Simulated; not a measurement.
# BeBr− (singlet): correlated methods under varied settings at distance Br1–Be2 = 3.927 Å

What do other methods and options give for BeBr− (singlet) at this geometry, and how long do they take?

The runs use an electronic-structure code, Gaussian basis; the settings change from run to run.

34 further runs of the same task are left out: 10 for a known fault of the program, 17 that didn't finish, 7 set aside as unsound or not needed.

## Step 1: What is computed

The geometry derives from a PBE0/def2-TZVPD stationary point (not a proven minimum). One bond is set to the value named and the two fragments are kept rigid. No spin-orbit coupling is included. The filled d shell of Br may be among the frozen orbitals whatever the setting's name suggests; the logs give the count.

2 atoms, charge -1, spin multiplicity 1.

Atoms are counted from 1 here; the program's logs count them from 0.

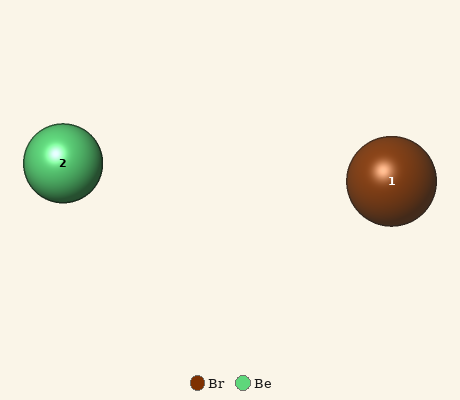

The structure; bromine brown, beryllium green; atoms are numbered from 1 in the order of the file.

## Step 2: HF/def2-TZVP

Input file in.yaml:

```yaml
crystal:
  periodic: [false, false, false]
  atoms:
    - {symbol: Br, position_ang: [0.000000, 0.000000, 0.000000]}
    - {symbol: Be, position_ang: [0.000000, 0.000000, 3.927000]}
basis:
  gaussian: {orbitals: def2-TZVP, fitting: {mean_field: def2-universal-jkfit}}
total_charge: -1
magnetization: {spin_polarized: false}
hamiltonian: {xc: hf}
accuracy: high
output: {forces: true, orbitals: {seedname: orbitals}}
```

Command:

```sh
> dft run in.yaml --threads 1 --pin off --events-out ev --progress --plain --max-ram 2393MiB
```

Log:

```text
Functional definition: HF
  name "HF"
  cite "Fock, Z. Phys. 61, 126 (1930) doi:10.1007/BF01340294"
  parent pbe
  exchange = exact_x
  correlation = 0
317 factors; integrals over basis functions are off by at most 3.4e0 eV
mean field evaluation 1: about -70397.4482 eV, gradient 7.7e0 eV
mean field evaluation 2: about -70397.5297 eV, gradient 3.8e0 eV
mean field evaluation 4: about -70397.5456 eV, gradient 1.3e-1 eV
mean field -70397.54577854 eV, -2587.0620901908 hartree, gradient 1.6e-8 eV, S^2 0.000000; 0 other end points of the search recorded, 0 dependent functions left out
the calculation of the forces begins
reference -70397.54577854 eV, -2587.0620901908 hartree; 20, 20 occupied and 47, 47 virtual orbitals, 317 factors
Total energy: -70397.54577854 eV, -2587.0620901908 hartree
Atom 0 at     0.000000     0.000000     0.000000 Å, force     0.000000     0.000000     0.195048 eV/Å
Atom 1 at     0.000000     0.000000     3.927000 Å, force    -0.000000    -0.000000    -0.195048 eV/Å
Dipole moment:     0.000000     0.000000    -0.160712 e Å
```

It took 1.1 s on 1 thread of Intel Xeon at 2.50GHz, shared host.

## Step 3: BCCD/STO-3G

Input file in.yaml:

```yaml
crystal:
  periodic: [false, false, false]
  atoms:
    - {symbol: Br, position_ang: [0.000000, 0.000000, 0.000000]}
    - {symbol: Be, position_ang: [0.000000, 0.000000, 3.927000]}
basis:
  gaussian: {orbitals: STO-3G, point_charges: [{charge: -0.50, position_ang: [4.948, 0.097, 0.522]}]}
total_charge: -1
magnetization: {spin_polarized: false}
hamiltonian: {xc: {name: B3LYP}}
correlation: {method: bccd, electrons: outside_noble_gas}
output: {forces: true}
```

Launched as before.

Log, shortened:

```text
Functional definition: B3LYP
  name "B3LYP"
  cite "Stephens, Devlin, Chabalowski & Frisch, J. Phys. Chem. 98, 11623 (1994) doi:10.1021/j100096a001"
  cite "Becke, Phys. Rev. A 38, 3098 (1988) doi:10.1103/PhysRevA.38.3098"
  cite "Lee, Yang & Parr, Phys. Rev. B 37, 785 (1988) doi:10.1103/PhysRevB.37.785"
  cite "Vosko, Wilk & Nusair, Can. J. Phys. 58, 1200 (1980) doi:10.1139/p80-159"
[...]
232 factors; integrals over basis functions are off by at most 3.5e-5 eV
[...]
mean field -69669.27314187 eV, -2560.2985644342 hartree, gradient 2.7e-6 eV, S^2 0.000000; 0 other end points of the search recorded, 0 dependent functions left out
15 core orbitals not correlated: weight in the atoms' cores, before any rotation towards them, 1.000 or more for the frozen orbitals, at most 0.000 for the correlated occupied ones
reference -69629.18776761 eV, -2558.8254541011 hartree; 5, 5 occupied and 3, 3 virtual orbitals, 232 factors
second order -0.84295906 eV of doubles, -0.40066812 eV of singles
cycle   1  -1.37323460 eV  change   -1.8e-1 eV  update   1.4e-1
[...]
cycle  13  -1.79920506 eV  change    9.7e-7 eV  update   3.3e-7
[...]
Total energy: -69630.98697268 eV, -2558.8915736677 hartree
Atom 0 at     0.000000     0.000000     0.000000 Å, force    -0.267960    -0.005253     0.514061 eV/Å
Atom 1 at     0.000000     0.000000     3.927000 Å, force    -0.007208    -0.000141    -0.537370 eV/Å
Dipole moment:     0.021781     0.000427     0.036854 e Å
```

Run time: 2.3 s. Hardware: 1 thread of Intel Xeon at 2.50GHz, shared host.

From the report: correlation -1.7992 eV; largest double amplitude 0.20.

## Step 4: CCSD on UHF/STO-3G

Input file in.yaml:

```yaml
crystal:
  periodic: [false, false, false]
  atoms:
    - {symbol: Br, position_ang: [0.000000, 0.000000, 0.000000]}
    - {symbol: Be, position_ang: [0.000000, 0.000000, 3.927000]}
basis:
  gaussian: {orbitals: STO-3G}
total_charge: -1
magnetization: {spin_polarized: true, initial_magnetization: 0}
correlation: {method: ccsd, electrons: valence}
```

The command is unchanged.

Log, shortened:

```text
Functional definition: HF
  name "HF"
  cite "Fock, Z. Phys. 61, 126 (1930) doi:10.1007/BF01340294"
  parent pbe
[...]
232 factors; integrals over basis functions are off by at most 3.5e-5 eV
[...]
mean field -69631.09887860 eV, -2558.8956861347 hartree, gradient 1.7e-6 eV, S^2 0.230989; 11 other end points of the search recorded, 0 dependent functions left out
determinant -69631.09887860 eV, -2558.8956861347 hartree, with singles and doubles -69632.40016627 eV, -2558.9435075745 hartree
determinant -69627.89789345 eV, -2558.7780520999 hartree, with singles and doubles -69628.47887028 eV, -2558.7994026046 hartree
determinant -69627.64924294 eV, -2558.7689143622 hartree, with singles and doubles -69628.66035054 eV, -2558.8060718814 hartree
determinant -69631.05980205 eV, -2558.8942500980 hartree, with singles and doubles -69632.41728951 eV, -2558.9441368417 hartree
determinant -69631.09887860 eV, -2558.8956861347 hartree, with singles and doubles -69632.42038566 eV, -2558.9442506234 hartree
determinant -69631.05980205 eV, -2558.8942500980 hartree, with singles and doubles -69632.42035302 eV, -2558.9442494236 hartree
9 core orbitals not correlated: weight in the atoms' cores, before any rotation towards them, 1.000 or more for the frozen orbitals, at most 0.000 for the correlated occupied ones
reference -69631.05980205 eV, -2558.8942500980 hartree; 11, 11 occupied and 3, 3 virtual orbitals, 232 factors
second order -0.65481803 eV of doubles, -0.00000000 eV of singles
cycle   1  -1.36054961 eV  change    1.4e-6 eV  update   1.8e-6
Total energy: -69632.42035167 eV, -2558.9442493740 hartree
```

Wall time 5.5 s (1 thread of Intel Xeon at 2.50GHz, shared host).

From the report: ⟨S²⟩ of the determinant 0.000 (pure singlet: 0.00); correlation -1.3605 eV; T1 0.004; largest double amplitude 0.20.

## Step 5: MP2 on UHF/aug-cc-pVDZ

Edit in.yaml of step 4 so:

```diff
@@ -6,5 +6,6 @@
 basis:
-  gaussian: {orbitals: STO-3G}
+  gaussian: {orbitals: aug-cc-pVDZ}
 total_charge: -1
 magnetization: {spin_polarized: true, initial_magnetization: 0}
-correlation: {method: ccsd, electrons: valence}
+correlation: {method: mp2, electrons: outside_noble_gas}
+output: {forces: true}
```

The command is unchanged.

Log, shortened:

```text
Functional definition: HF
  name "HF"
  cite "Fock, Z. Phys. 61, 126 (1930) doi:10.1007/BF01340294"
  parent pbe
[...]
603 factors; integrals over basis functions are off by at most 3.0e-4 eV
[...]
mean field -70397.00712882 eV, -2587.0422951790 hartree, gradient 1.1e-6 eV, S^2 0.173899; 6 other end points of the search recorded, 0 dependent functions left out
15 core orbitals not correlated: weight in the atoms' cores, before any rotation towards them, 1.000 or more for the frozen orbitals, at most 0.000 for the correlated occupied ones
reference -70397.00712882 eV, -2587.0422951790 hartree; 5, 5 occupied and 39, 39 virtual orbitals, 603 factors
second order -4.17622858 eV of doubles, -0.00000000 eV of singles
[...]
Total energy: -70401.18335740 eV, -2587.1957687485 hartree
Atom 0 at     0.000000     0.000000     0.000000 Å, force    -0.000000    -0.000000     0.201303 eV/Å
Atom 1 at     0.000000     0.000000     3.927000 Å, force     0.000000     0.000000    -0.201303 eV/Å
Dipole moment:    -0.000000    -0.000000    -0.133294 e Å
```

It took 9.5 s on 1 thread of Intel Xeon at 2.50GHz, shared host.

From the report: ⟨S²⟩ of the determinant 0.174 (pure singlet: 0.00).

## Step 6: CCSD on RHF/aug-cc-pVDZ

Edit in.yaml of step 5 so:

```diff
@@ -8,4 +8,4 @@
 total_charge: -1
-magnetization: {spin_polarized: true, initial_magnetization: 0}
-correlation: {method: mp2, electrons: outside_noble_gas}
+magnetization: {spin_polarized: false}
+correlation: {method: ccsd, electrons: outside_noble_gas, diis_vectors: 2}
 output: {forces: true}
```

Launched as before.

Log, shortened:

```text
Functional definition: HF
  name "HF"
  cite "Fock, Z. Phys. 61, 126 (1930) doi:10.1007/BF01340294"
  parent pbe
[...]
603 factors; integrals over basis functions are off by at most 3.0e-4 eV
[...]
mean field -70396.99136807 eV, -2587.0417159820 hartree, gradient 1.8e-6 eV, S^2 0.000000; 0 other end points of the search recorded, 0 dependent functions left out; unrestricted orbitals would lower it
15 core orbitals not correlated: weight in the atoms' cores, before any rotation towards them, 1.000 or more for the frozen orbitals, at most 0.000 for the correlated occupied ones
reference -70396.99136807 eV, -2587.0417159820 hartree; 5, 5 occupied and 39, 39 virtual orbitals, 603 factors
second order -4.30627396 eV of doubles, -0.00000000 eV of singles
cycle   1  -4.77782049 eV  change   -4.7e-1 eV  update   8.3e-2
[...]
cycle  14  -5.08005766 eV  change    3.4e-6 eV  update   4.1e-6
[...]
Total energy: -70402.07142573 eV, -2587.2284046577 hartree
Atom 0 at     0.000000     0.000000     0.000000 Å, force     0.000000    -0.000000     0.188218 eV/Å
Atom 1 at     0.000000     0.000000     3.927000 Å, force     0.000000     0.000000    -0.188218 eV/Å
Dipole moment:     0.000000     0.000000    -0.054724 e Å
```

Wall time 6.5 s (1 thread of Intel Xeon at 2.50GHz, shared host).

From the report: correlation -5.0801 eV; T1 0.014; largest double amplitude 0.11.

## Step 7: MP2 on UHF/def2-SVP

Input file in.yaml:

```yaml
crystal:
  periodic: [false, false, false]
  atoms:
    - {symbol: Br, position_ang: [0.000000, 0.000000, 0.000000]}
    - {symbol: Be, position_ang: [0.000000, 0.000000, 3.927000]}
basis:
  gaussian: {orbitals: def2-SVP}
total_charge: -1
magnetization: {spin_polarized: true, initial_magnetization: 0}
correlation: {method: mp2, electrons: outside_noble_gas}
scf: {lower_state_search: off}
output: {forces: true}
```

Launched as before.

Log, shortened:

```text
Functional definition: HF
  name "HF"
  cite "Fock, Z. Phys. 61, 126 (1930) doi:10.1007/BF01340294"
  parent pbe
[...]
434 factors; integrals over basis functions are off by at most 1.5e-4 eV
[...]
mean field -70388.16756255 eV, -2586.7174471100 hartree, gradient 3.1e-6 eV, S^2 0.187525; 1 other end points of the search recorded, 0 dependent functions left out
15 core orbitals not correlated: weight in the atoms' cores, before any rotation towards them, 1.000 or more for the frozen orbitals, at most 0.000 for the correlated occupied ones
reference -70388.16756255 eV, -2586.7174471100 hartree; 5, 5 occupied and 21, 21 virtual orbitals, 434 factors
second order -3.77954403 eV of doubles, -0.00000000 eV of singles
[...]
Total energy: -70391.94710658 eV, -2586.8563427914 hartree
Atom 0 at     0.000000     0.000000     0.000000 Å, force     0.000000    -0.000000     0.319352 eV/Å
Atom 1 at     0.000000     0.000000     3.927000 Å, force    -0.000000     0.000000    -0.319352 eV/Å
Dipole moment:     0.000000     0.000000    -0.342541 e Å
Checks for a lower state left out: starts, cluster_reference, orbital_swaps, neighbouring_geometries, increment
```

Wall time 2.8 s (1 thread of Intel Xeon at 2.50GHz, shared host).

From the report: ⟨S²⟩ of the determinant 0.188 (pure singlet: 0.00).

## Step 8: HF/pcseg-2

Input file in.yaml:

```yaml
crystal:
  periodic: [false, false, false]
  atoms:
    - {symbol: Br, position_ang: [0.000000, 0.000000, 0.000000]}
    - {symbol: Be, position_ang: [0.000000, 0.000000, 3.927000]}
basis:
  gaussian: {orbitals: pcseg-2}
total_charge: -1
magnetization: {spin_polarized: true, initial_magnetization: 0}
hamiltonian: {xc: hf}
output: {forces: true, orbitals: {seedname: orbitals}}
```

Same command.

Log, shortened:

```text
Functional definition: HF
  name "HF"
  cite "Fock, Z. Phys. 61, 126 (1930) doi:10.1007/BF01340294"
  parent pbe
[...]
430 factors; integrals over basis functions are off by at most 1.5e-3 eV
[...]
mean field -70398.03635544 eV, -2587.0801185597 hartree, gradient 1.4e-6 eV, S^2 0.084384; 3 other end points of the search recorded, 0 dependent functions left out
[...]
reference -70398.03635544 eV, -2587.0801185597 hartree; 20, 20 occupied and 38, 38 virtual orbitals, 430 factors
Total energy: -70398.03635544 eV, -2587.0801185597 hartree
Atom 0 at     0.000000     0.000000     0.000000 Å, force    -0.000000     0.000000     0.190446 eV/Å
Atom 1 at     0.000000     0.000000     3.927000 Å, force     0.000000    -0.000000    -0.190446 eV/Å
Dipole moment:    -0.000000     0.000000    -0.143724 e Å
```

It took 7.5 s on 1 thread of Intel Xeon at 2.50GHz, shared host.

From the report: ⟨S²⟩ of the determinant 0.084 (pure singlet: 0.00).

## Step 9: CCSD(T) on RHF/aug-cc-pVDZ

Input file in.yaml:

```yaml
crystal:
  periodic: [false, false, false]
  atoms:
    - {symbol: Br, position_ang: [0.000000, 0.000000, 0.000000]}
    - {symbol: Be, position_ang: [0.000000, 0.000000, 3.927000]}
basis:
  gaussian: {orbitals: aug-cc-pVDZ}
total_charge: -1
magnetization: {spin_polarized: false}
correlation: {method: ccsd_t, electrons: valence}
accuracy: high
output: {forces: true}
```

Same command.

Log, shortened:

```text
Functional definition: HF
  name "HF"
  cite "Fock, Z. Phys. 61, 126 (1930) doi:10.1007/BF01340294"
  parent pbe
[...]
1037 factors; integrals over basis functions are off by at most 4.5e-9 eV
[...]
mean field -70396.99136893 eV, -2587.0417160135 hartree, gradient 2.4e-8 eV, S^2 0.000000; 0 other end points of the search recorded, 0 dependent functions left out; unrestricted orbitals would lower it
9 core orbitals not correlated: weight in the atoms' cores, before any rotation towards them, 1.000 or more for the frozen orbitals, at most 0.000 for the correlated occupied ones
reference -70396.99136893 eV, -2587.0417160135 hartree; 11, 11 occupied and 39, 39 virtual orbitals, 1037 factors
second order -4.77448303 eV of doubles, -0.00000000 eV of singles
cycle   1  -5.18523008 eV  change   -4.1e-1 eV  update   8.3e-2
[...]
cycle  23  -5.48974258 eV  change  -5.0e-10 eV  update   2.6e-9
perturbative correction -0.11572187 eV, -0.0042527003 hartree
[...]
Total energy: -70402.59683337 eV, -2587.2477130324 hartree
Atom 0 at     0.000000     0.000000     0.000000 Å, force    -0.000000     0.000000     0.214772 eV/Å
Atom 1 at     0.000000     0.000000     3.927000 Å, force     0.000000    -0.000000    -0.214772 eV/Å
Dipole moment:    -0.000000    -0.000000    -0.067336 e Å
```

It took 26 s on 1 thread of Intel Xeon at 2.50GHz, shared host.

From the report: correlation -5.6055 eV; T1 0.009; largest double amplitude 0.11.

## Step 10: CCSDT(Q)/B on UHF/STO-3G

Input file in.yaml:

```yaml
crystal:
  periodic: [false, false, false]
  atoms:
    - {symbol: Br, position_ang: [0.000000, 0.000000, 0.000000]}
    - {symbol: Be, position_ang: [0.000000, 0.000000, 3.927000]}
basis:
  gaussian: {orbitals: STO-3G}
total_charge: -1
magnetization: {spin_polarized: true, initial_magnetization: 0}
hamiltonian: {pseudopotentials: {relativity: none}}
correlation: {method: ccsdt_q_b, electrons: valence}
output: {forces: true}
```

The command is unchanged.

Log, shortened:

```text
Functional definition: HF
  name "HF"
  cite "Fock, Z. Phys. 61, 126 (1930) doi:10.1007/BF01340294"
  parent pbe
[...]
262 factors; integrals over basis functions are off by at most 1.7e-7 eV
[...]
mean field -69631.09889278 eV, -2558.8956866555 hartree, gradient 1.0e-6 eV, S^2 0.230997; 10 other end points of the search recorded, 0 dependent functions left out
determinant -69631.09889278 eV, -2558.8956866555 hartree, with singles and doubles -69632.40018045 eV, -2558.9435080955 hartree
determinant -69627.89792236 eV, -2558.7780531623 hartree, with singles and doubles -69628.57667272 eV, -2558.8029967783 hartree
determinant -69627.64925289 eV, -2558.7689147281 hartree, with singles and doubles -69628.66041269 eV, -2558.8060741653 hartree
determinant -69631.05981350 eV, -2558.8942505187 hartree, with singles and doubles -69632.41730515 eV, -2558.9441374166 hartree
[...]
determinant -69631.05981350 eV, -2558.8942505187 hartree, with singles and doubles -69632.42036847 eV, -2558.9442499915 hartree
9 core orbitals not correlated: weight in the atoms' cores, before any rotation towards them, 1.000 or more for the frozen orbitals, at most 0.000 for the correlated occupied ones
reference -69631.05981350 eV, -2558.8942505187 hartree; 11, 11 occupied and 3, 3 virtual orbitals, 262 factors
second order -0.65481961 eV of doubles, -0.00000000 eV of singles
cycle   1  -0.99264928 eV  change   -3.4e-1 eV  update   8.9e-2
[...]
cycle  16  -1.36075700 eV  change   -1.8e-8 eV  update   1.3e-6
perturbative correction -0.00012087 eV, -0.0000044419 hartree
[...]
Total energy: -69632.42069138 eV, -2558.9442618582 hartree
Atom 0 at     0.000000     0.000000     0.000000 Å, force     0.000000     0.000000     0.506322 eV/Å
Atom 1 at     0.000000     0.000000     3.927000 Å, force    -0.000000     0.000000    -0.506322 eV/Å
Dipole moment:     0.000000     0.000000     0.069199 e Å
```

Run time: 64 s. Hardware: 1 thread of Intel Xeon at 2.50GHz, shared host; peak memory 0.53 GiB.

From the report: ⟨S²⟩ of the determinant 0.000 (pure singlet: 0.00); correlation -1.3609 eV; T1 0.004; largest double amplitude 0.20.

## Step 11: The runs in one table

| level | correlated | functions | energy (eV) | time |
| --- | --- | --- | --- | --- |
| HF/def2-TZVP |  | 67 | -70397.5458 | 1.1 s |
| BCCD/STO-3G (beside a point charge, on B3LYP orbitals) | outside noble gas | 23 | -69630.9870 | 2.3 s |
| CCSD on UHF/STO-3G | valence | 23 | -69632.4204 | 5.5 s |
| MP2 on UHF/aug-cc-pVDZ | outside noble gas | 59 | -70401.1834 | 9.5 s |
| CCSD on RHF/aug-cc-pVDZ | outside noble gas | 59 | -70402.0714 | 6.5 s |
| MP2 on UHF/def2-SVP | outside noble gas | 41 | -70391.9471 | 2.8 s |
| HF/pcseg-2 |  | 58 | -70398.0364 | 7.5 s |
| CCSD(T) on RHF/aug-cc-pVDZ | valence | 59 | -70402.5968 | 26 s |
| CCSDT(Q)/B on UHF/STO-3G | valence | 23 | -69632.4207 | 64 s |

## Step 12: Outcome

| quantity | value |
| --- | --- |
| runs | 9 |
| quickest | HF/def2-TZVP, 1.1 s |
| slowest | CCSDT(Q)/B on UHF/STO-3G, 64 s |

**Reading.** Total energies in different bases, with other cores or another treatment of relativity can't be set against each other. CCSDT(Q)/B on UHF/STO-3G took 60 times as long as HF/def2-TZVP; the jobs differ in more than the method.
